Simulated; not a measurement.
## Single-point calculation, with input and output: MnH4Br2O2

- system: MnH4Br2O2 (C2/m, 9 atoms in the cell)
- method: DFT PBE+U+D3(BJ), scalar-relativistic, plane waves, PAW, Ueff = 3.9 eV on Mn d, spin-polarised

The structure derives from a Materials Project entry. Figures and captions count atoms from 1; the log counts them from 0 in places.

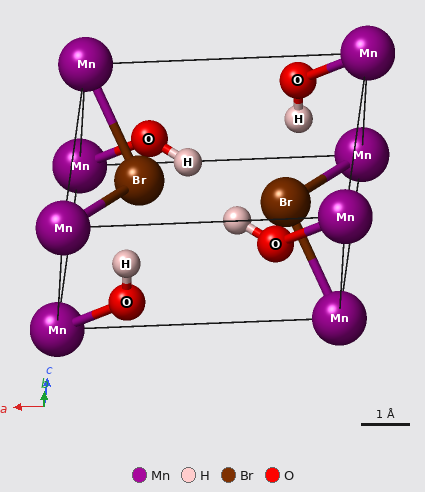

Figure 1. The structure as given in the input (ball-and-stick view of the cell of the calculation, seen at an oblique angle).

### Input file
```yaml
crystal:
  lattice:
    - [4.0223481705, -4.4604014598, 0.0]
    - [4.0223481705, 4.4604014598, 0.0]
    - [-0.7161055798, 0.0, 3.8984250953]
  atoms:
    - { symbol: Mn, position: [0.0, 0.0, 0.0], spin: 4.0 }
    - { symbol: H, position: [0.225508, 0.610023, 0.855663] }
    - { symbol: H, position: [0.389977, 0.774492, 0.144337] }
    - { symbol: H, position: [0.610023, 0.225508, 0.855663] }
    - { symbol: H, position: [0.774492, 0.389977, 0.144337] }
    - { symbol: Br, position: [0.758627, 0.758627, 0.423429] }
    - { symbol: Br, position: [0.241373, 0.241373, 0.576571] }
    - { symbol: O, position: [0.7580145, 0.2419855, 0.0] }
    - { symbol: O, position: [0.2419855, 0.7580145, 0.0] }
basis:
  ecutwfc: 420
kpoints:
  mp_grid: { grid: [4, 4, 6] }
hamiltonian:
  xc: pbe
  dispersion: d3bj
  hubbard: { sites: [{ species: Mn, l: d, u_eff: 3.9 }] }
scf:
  occupations: { method: gaussian, width: 0.1 }
  lower_state_search: "off"
output:
  forces: true
  stress: true
  eigenvalues: true
  populations: true
magnetization:
  spin_polarized: true
```

Launched with:
```bash
dft run input.yaml --threads 2 --pin off --max-ram 5120MiB --backend cpu --events-out ev --progress --plain --runs-dir out
```

### Log
```
Mn: projections on atomic orbitals take those of the free atom [Ne] 3s2 3p6 3d5 4s2, of charge +0.00 (hamiltonian.pseudopotentials.projection_atoms); the dataset's partial waves leave at most 9.0e-7 of an orbital's norm unspanned inside its sphere
H: projections on atomic orbitals take those of the free atom 1s1, of charge +0.00 (hamiltonian.pseudopotentials.projection_atoms); the dataset's partial waves leave at most 1.2e-11 of an orbital's norm unspanned inside its sphere
Br: projections on atomic orbitals take those of the free atom [Ar 3d10] 4s2 4p5, of charge +0.00 (hamiltonian.pseudopotentials.projection_atoms); the dataset's partial waves leave at most 2.8e-6 of an orbital's norm unspanned inside its sphere
O: projections on atomic orbitals take those of the free atom [He] 2s2 2p4, of charge +0.00 (hamiltonian.pseudopotentials.projection_atoms); the dataset's partial waves leave at most 1.9e-8 of an orbital's norm unspanned inside its sphere
Engine: dft, x86_64-unknown-linux-gnu
Pseudopotentials: kind: paw
Pseudopotential: Mn, paw, valence charge 15, recommended cutoff 420 eV (normal), Mn.paw
Pseudopotential: H, paw, valence charge 1, recommended cutoff 420 eV (normal), H.paw
Pseudopotential: Br, paw, valence charge 7, recommended cutoff 420 eV (normal), Br.paw
Pseudopotential: O, paw, valence charge 6, recommended cutoff 420 eV (normal), O.paw
Functional definition: PBE
  parameter kappa = 0.804
  parameter beta = 0.06672455060314922
  exchange = pbe_x(kappa = kappa, mu = beta*pi^2/3)
  correlation = pbe_c(beta = beta)
Crystal: 9 atoms, lattice volume = 139.886 Å³
Basis set: ecut = 420 eV, 2755 PW (Γ), exchange–correlation on 90×90×54 points (8 copies of the dense FFT grid, shifted against one another)
Bands: 34, of which v1, the nominal top of the filled ones, is band 23 counted from 1 (22 counted from 0)
Symmetry: 4 space group operations
Space group: C2/m (ITA 12), of the structure as read, at distance tolerance 5.2e-5 Å
Magnetic group: BNS 12.58 (UNI 65), of the structure as read, at distance tolerance 5.2e-5 Å
k-points: 34 of 96
Non-local potential: Mn, projectors of the file, l = 0: 3, l = 1: 2, l = 2: 3, l = 3: 1
Non-local potential: H, projectors of the file, l = 0: 2, l = 1: 1
Non-local potential: Br, projectors of the file, l = 0: 2, l = 1: 2, l = 2: 2
Non-local potential: O, projectors of the file, l = 0: 2, l = 1: 2, l = 2: 1
PAW form: soft (Blöchl's): semilocal exchange-correlation on the pseudo side does not see the compensation charge
PAW one-centre angular grid: Mn, 590 points (default); XC on 64 Gauss nodes
PAW one-centre angular grid: H, 110 points (default); XC on 64 Gauss nodes
PAW one-centre angular grid: Br, 110 points (default); XC on 64 Gauss nodes
PAW one-centre angular grid: O, 110 points (default); XC on 64 Gauss nodes
Initial density: superposition of atomic densities (chi_scale 0.1, normalization cell, long waves kept (reshape's long-wave potential 0.15 eV rms))
Starting moments: Σ|m| = 4 μB on 1 of 9 sites
Initial wavefunctions: pseudopotential atomic-orbital guess
Functional: x = pbe(κ = 0.804, μ = 0.2195149727645171), c = pbe(β = 0.06672455060314922)
SCF iter   1: F=—  HF=-10692.666009 eV  |F-HF|=—  |Δ(HF+E_count)|=         —  Δρ=3.18e-1 (↑1.02e-1 ↓3.18e-1)  dr2=3.30e2  dr2_m=1.61e1  M=0.241 μB ∫|m|=0.306 μB  β_m=0.30  ethr=3.10e-3  ⟨swp⟩=6.4  Hψ=11303  notcnv=0  defer=15
preconditioner: auto → Kerker (q_TF=auto, 2.258 Å⁻¹)  [metal: Δε(μ)=0.001 eV  Ē_g=13.940 eV  σ=0.100 eV  W_gap=0.00  n_scr=32 (ndim 8)  ℏωp=19.1 eV  f_vac=0.017  D(μ)=7.86/eV (n_scr^D=70)]
spin=Collinear: Kerker preconditioning applied to the charge; magnetization (m = ρ↑ − ρ↓) channel mixes plain (no charge-response kernel on spin).
SCF iter   2: F=—  HF=-10671.113799 eV  |F-HF|=—  |Δ(HF+E_count)|=    2.16e1  Δρ=7.21e-2 (↑5.27e-2 ↓7.21e-2)  dr2=1.35e1  dr2_m=4.90e-1  M=5.000 μB ∫|m|=5.002 μB  β_m=0.30  ethr=3.10e-3  ⟨swp⟩=5.0  Hψ=7427  notcnv=0  defer=264
Mixer restart at iter 2: flushing history
preconditioner: auto → Resta (q_TF=auto, 2.258 Å⁻¹)  ε∞=3.2  [insulator: Δε(μ)=1.839 eV  Ē_g=12.089 eV  σ=0.100 eV  W_gap=1.00  n_scr=32 (ndim 8)  ℏωp=18.0 eV  f_vac=0.000  D(μ)=0.00/eV (n_scr^D=0)  ε∞_Penn≈3.2]
spin=Collinear: Resta preconditioning applied to the charge; magnetization (m = ρ↑ − ρ↓) channel mixes plain (no charge-response kernel on spin).
spin-set hold released at iteration 2 (the charge has settled, or the pull on large starting moments outlasts its swing): the magnetisation degrees of freedom join the quasi-Newton model from the next iteration; the mixer history was flushed
SCF iter   3: F=—  HF=-10667.515340 eV  |F-HF|=—  |Δ(HF+E_count)|=    3.60e0  Δρ=4.36e-2 (↑2.16e-2 ↓4.36e-2)  dr2=2.98e0  dr2_m=7.83e-1  M=5.000 μB ∫|m|=5.001 μB  β_m=0.42  ethr=3.10e-3  ⟨swp⟩=3.5  Hψ=5412  notcnv=0  defer=419
SCF iter   4: F=—  HF=-10667.358176 eV  |F-HF|=—  |Δ(HF+E_count)|=   1.57e-1  Δρ=1.80e-2 (↑1.51e-2 ↓1.80e-2)  dr2=4.22e-1  dr2_m=2.84e-1  M=5.000 μB ∫|m|=5.004 μB  β_m=0.63  ethr=3.10e-3  ⟨swp⟩=3.0  Hψ=4879  notcnv=0  defer=422
SCF iter   5: F=—  HF=-10667.559134 eV  |F-HF|=—  |Δ(HF+E_count)|=   2.01e-1  Δρ=2.53e-3 (↑1.76e-3 ↓2.53e-3)  dr2=1.65e-2  dr2_m=2.23e-3  M=5.000 μB ∫|m|=5.009 μB  β_m=0.75  ethr=9.38e-4  ⟨swp⟩=3.4  Hψ=3997  notcnv=0  defer=420
SCF iter   6: F=—  HF=-10667.568946 eV  |F-HF|=—  |Δ(HF+E_count)|=   9.81e-3  Δρ=6.07e-4 (↑6.07e-4 ↓6.07e-4)  dr2=1.74e-3  dr2_m=2.22e-5  M=5.000 μB ∫|m|=5.009 μB  β_m=0.81  ethr=3.68e-5  ⟨swp⟩=2.5  Hψ=3947  notcnv=0  defer=387
SCF iter   7: F=—  HF=-10667.570608 eV  |F-HF|=—  |Δ(HF+E_count)|=   1.66e-3  Δρ=4.04e-4 (↑3.84e-4 ↓4.04e-4)  dr2=6.75e-4  dr2_m=3.89e-6  M=5.000 μB ∫|m|=5.009 μB  β_m=0.77  ethr=3.87e-6  ⟨swp⟩=2.0  Hψ=3219  notcnv=0  defer=387
SCF iter   8: F=—  HF=-10667.570863 eV  |F-HF|=—  |Δ(HF+E_count)|=   2.55e-4  Δρ=9.25e-5 (↑9.25e-5 ↓7.93e-5)  dr2=5.06e-5  dr2_m=4.87e-7  M=5.000 μB ∫|m|=5.009 μB  β_m=0.83  ethr=1.50e-6  ⟨swp⟩=2.0  Hψ=3146  notcnv=0  defer=387
SCF iter   9: F=—  HF=-10667.570909 eV  |F-HF|=—  |Δ(HF+E_count)|=   4.63e-5  Δρ=1.45e-5 (↑1.45e-5 ↓1.17e-5)  dr2=1.33e-6  dr2_m=1.34e-8  M=5.000 μB ∫|m|=5.009 μB  β_m=0.86  ethr=1.13e-7  ⟨swp⟩=2.0  Hψ=3348  notcnv=0  defer=387
SCF iter  10: F=—  HF=-10667.570912 eV  |F-HF|=—  |Δ(HF+E_count)|=   3.01e-6  Δρ=9.13e-6 (↑9.13e-6 ↓3.90e-6)  dr2=1.67e-7  dr2_m=1.72e-8  M=5.000 μB ∫|m|=5.009 μB  β_m=0.93  ethr=2.95e-9  ⟨swp⟩=2.2  Hψ=3182  notcnv=0  defer=387
SCF iter  11: F=-10667.570913 eV  HF=-10667.570913 eV  |F-HF|=3.85e-9  |Δ(HF+E_count)|=   2.17e-7  Δρ=8.42e-7 (↑8.42e-7 ↓7.47e-7)  dr2=3.00e-9  dr2_m=8.69e-11  M=5.000 μB ∫|m|=5.009 μB  ethr=2.22e-10  ⟨swp⟩=12.3  Hψ=13605  notcnv=0
SCF 1 converged in 11 iterations: F = -10667.570913 eV  dr2 = 3.00e-9
  greatest PAW one-centre occupation: 1.004 electrons in one spin orbital (limit 2), on the Mn atom at site 0 (counted from 0), in its partial waves of l = 1
```

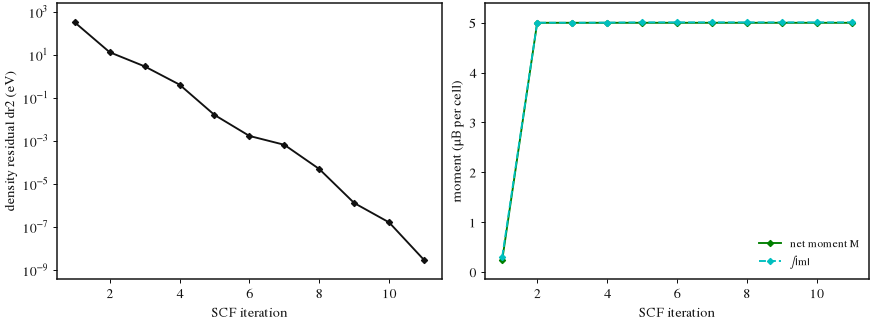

Figure 2. Convergence of the self-consistent field: density residual dr2 and magnetic moment against the SCF iteration. The residual falls at every step. The net moment goes from 0.2 to 5.0 μB per cell.

```
SCF converged after 11 iterations
Magnetization: 5.0000 μB (25.0000 up, 20.0000 down)
Absolute magnetization: 5.0087 μB (∫|ρ↑−ρ↓|, with the PAW one-centre terms)
Spin contamination: 0.0071 ħ² per cell (⟨S²⟩ above its minimum at these occupations)
Per-site moments (μB) at R_I (Å): [(4.223639738593933, 0.890465793896607), (0.0012533670502933446, 0.40674666907699647), (0.0012533670502932722, 0.4067466690769964), (0.0012533670502932652, 0.40674666907699647), (0.0012533670502933205, 0.4067466690769964), (0.026863584992118217, 0.9771712031820342), (0.026863584992118224, 0.9771712031820342), (0.008422958734950184, 0.4067466690769964), (0.008422958734950225, 0.4067466690769964)]
Free energy (F): -10667.570913 eV
Harris-Foulkes:  -10667.570913 eV  (|F-HF|=3.85e-9)
Internal energy: -10667.570913 eV  (E = F + TS)
E sigma→0 (E₀):  -10667.570913 eV
Fermi energy:    3.450663 eV
--- Per-component energies (eV) ---
  E_band       = -590.758777
  E_kinetic    = 967.279940
  E_local      = -4976.479842  (includes V_loc(G=0)·N_el)
  E_nonlocal   = 498.707005
  E_hartree    = 1958.671279
  E_xc         = -819.689444
  E_vxc        = -578.477725  (∫ρ·V_xc dr)
  E_hubbard    = 0.430730  (on-site DFT+U / exact-exchange correction)
  E_vhub       = -9.284982  (the Hubbard potential's part of the band-sum identity)
  E_paw        = -6121.322856  (= ΣΔE_a)
  E_vpaw       = -409.846008  (= ΣTr[D̂ρ^β])
  E_aug_tail   = 0.000317  (compensation charges beyond the density's cutoff)
  E_ewald      = -2174.200894
  E_disp       = -0.967147  (pairwise vdW)
  E_smearing   = -0.000000  (= −TS)
  E_closure    = 0.000000  (closes the sum)
  Σ components = -10667.570913   (vs F -10667.570913, Δ=0.00e0)
--- Forces (eV/Å), atoms counted from 1 ---
  atom   1  Mn    -0.00000000     0.00000000     0.00000000
  atom   2  H      0.07161576     0.07549296     0.05745861
  atom   3  H     -0.07161576     0.07549296    -0.05745861
  atom   4  H      0.07161576    -0.07549296     0.05745861
  atom   5  H     -0.07161576    -0.07549296    -0.05745861
  atom   6  Br    -0.00163165    -0.00000000    -0.04056113
  atom   7  Br     0.00163165     0.00000000     0.04056113
  atom   8  O     -0.00000000     0.13827237     0.00000000
  atom   9  O      0.00000000    -0.13827237    -0.00000000
  max |Σ_I F_I| component: 0.00e0 eV/Å
--- Stress (GPa, compression-positive) ---
       -1.067014       0.000000      -0.212861
        0.000000      -0.972264      -0.000000
       -0.212861      -0.000000      -1.092454
  P = ⅓ Tr σ = -1.0439 GPa (-10.439 kbar)
--- Band table (eV; the first three rows and the last of 68) ---
  k-point 0 ↑: bands = ["-78.9918", "-47.7740", "-47.7499", "-47.6818", "-18.2790", "-18.2000", "-11.7806", "-11.5578", "-6.2846", "-6.0569", "-4.6176", "-3.5584", "-2.5977", "-2.4924", "-2.2502", "-1.8450", "-1.6413", "-0.4366", "-0.1167", "0.6321", "0.6968", "0.8466", "0.9415", "1.2317", "1.7735", "5.1249", "7.3988", "8.0527", "8.2100", "9.8941", "10.2756", "11.1777", "11.7783", "11.9416"]
  k-point 1 ↑: bands = ["-78.9917", "-47.7741", "-47.7502", "-47.6818", "-18.2722", "-18.1959", "-11.7426", "-11.5413", "-6.2702", "-6.0533", "-4.5844", "-3.5249", "-2.4963", "-2.4109", "-2.2891", "-1.8687", "-1.7482", "-0.5006", "-0.1480", "0.2018", "0.6152", "0.6252", "0.8812", "1.2205", "1.4249", "5.8547", "7.8027", "8.4595", "9.0304", "9.4170", "10.3476", "10.9106", "11.3680", "12.2018"]
  k-point 2 ↑: bands = ["-78.9917", "-47.7742", "-47.7507", "-47.6817", "-18.2587", "-18.1876", "-11.6628", "-11.5087", "-6.2423", "-6.0360", "-4.5283", "-3.4505", "-2.3834", "-2.3712", "-2.2089", "-1.8978", "-1.8549", "-0.6792", "-0.3650", "-0.1928", "-0.0988", "0.4367", "0.6926", "0.9486", "1.5146", "7.2268", "8.2238", "8.8535", "9.4836", "9.9941", "10.1733", "11.1287", "11.1289", "11.3266"]
  k-point 33 ↓: bands = ["-73.9282", "-42.8239", "-42.7966", "-42.6829", "-18.1775", "-18.1684", "-11.5234", "-11.4134", "-6.1945", "-6.1541", "-3.9223", "-3.2578", "-1.3878", "-0.7945", "-0.5939", "-0.2991", "0.3235", "0.6248", "0.7296", "0.9483", "6.1242", "6.4051", "6.4121", "6.5653", "6.9335", "7.5223", "7.6602", "8.8034", "9.0931", "10.3370", "10.6670", "11.1305", "11.4440", "12.0917"]
Occupation matrices written to [file]
--- Löwdin populations: 9 sites ---
  site symbol       q [e]    m [muB]
     0     Mn     13.7280     4.7945
     1      H      0.6155     0.0030
     2      H      0.6155     0.0030
     3      H      0.6155     0.0030
     4      H      0.6155     0.0030
     5     Br      7.5338     0.0556
     6     Br      7.5338     0.0556
     7      O      6.7238     0.0278
     8      O      6.7238     0.0278
  spilling = 0.006553 (of n_electrons = 45.000000)
```

### File populations.tsv
```
# site	symbol	l	j	q_up	q_dn
# orbitals = lowdin
# n_electrons = 45.000000
# spilling = 0.006553
# projection_atom_Mn: [Ne] 3s2 3p6 3d5 4s2
# projection_atom_H: 1s1
# projection_atom_Br: [Ar 3d10] 4s2 4p5
# projection_atom_O: [He] 2s2 2p4
0	Mn	0_3S	-	0.999868	0.999898
0	Mn	0_4S	-	0.277494	0.229594
0	Mn	1_3P	-	2.999377	2.999148
0	Mn	2_3D	-	4.984480	0.238121
1	H	0_1S	-	0.309250	0.306232
2	H	0_1S	-	0.309250	0.306232
3	H	0_1S	-	0.309250	0.306232
4	H	0_1S	-	0.309250	0.306232
5	Br	0_4S	-	0.967792	0.960965
5	Br	1_4P	-	2.826906	2.778163
6	Br	0_4S	-	0.967792	0.960965
6	Br	1_4P	-	2.826906	2.778163
7	O	0_2S	-	0.816478	0.807353
7	O	1_2P	-	2.559309	2.540637
8	O	0_2S	-	0.816478	0.807353
8	O	1_2P	-	2.559309	2.540637
```

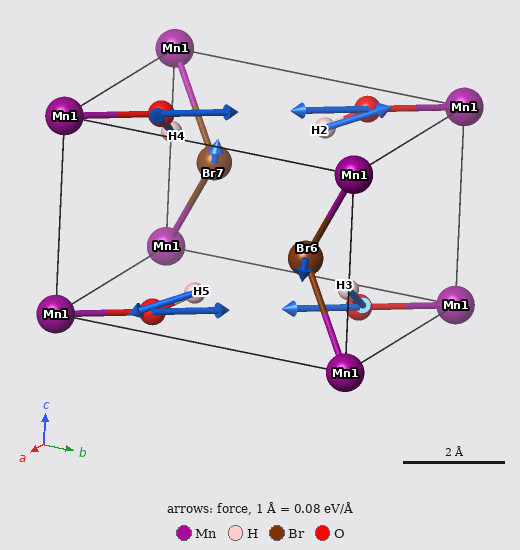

Figure 3. Forces on the atoms as blue arrows (ball-and-stick view of the cell of the calculation, seen slightly off an axis; atoms are numbered from 1 in the order of the input). The largest act on O8, O9 (0.14 eV/Å); all 4 H atoms (0.12 eV/Å). The geometry is not a stationary point of this energy.

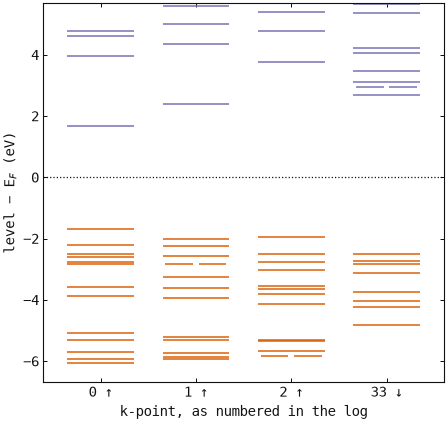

Figure 4. Kohn–Sham levels near the Fermi level (dotted) at the few k-points that the log prints; levels within 0.02 eV of each other stand side by side. Among these points the highest filled and lowest empty levels are 3.35 eV apart, which is the gap on the mesh.

### Summary

```json
{"quantity": "outcome", "value": "converged"}
{"quantity": "space group (tolerance 0.01 Å)", "value": "C2/m (12)"}
{"quantity": "electrons treated", "value": "45"}
{"quantity": "free energy", "value": "−10667.5709 eV"}
{"quantity": "Fermi energy", "value": "3.451 eV"}
{"quantity": "gap on the k-point mesh", "value": "3.35 eV"}
{"quantity": "net moment of the cell", "value": "5.00 μB"}
{"quantity": "integrated absolute moment", "value": "5.01 μB"}
{"quantity": "pressure", "value": "−1.04 GPa"}
{"quantity": "largest force (length of the vector)", "value": "0.138 eV/Å"}
{"quantity": "hardware", "value": "2 threads of AMD EPYC (Zen 3), 16 GiB of memory available, shared host"}
{"quantity": "wall time", "value": "11 s (CPU time 21 s)"}
{"quantity": "peak memory", "value": "0.71 GiB"}
```

### Remarks

The electronic state found may not be the lowest one.
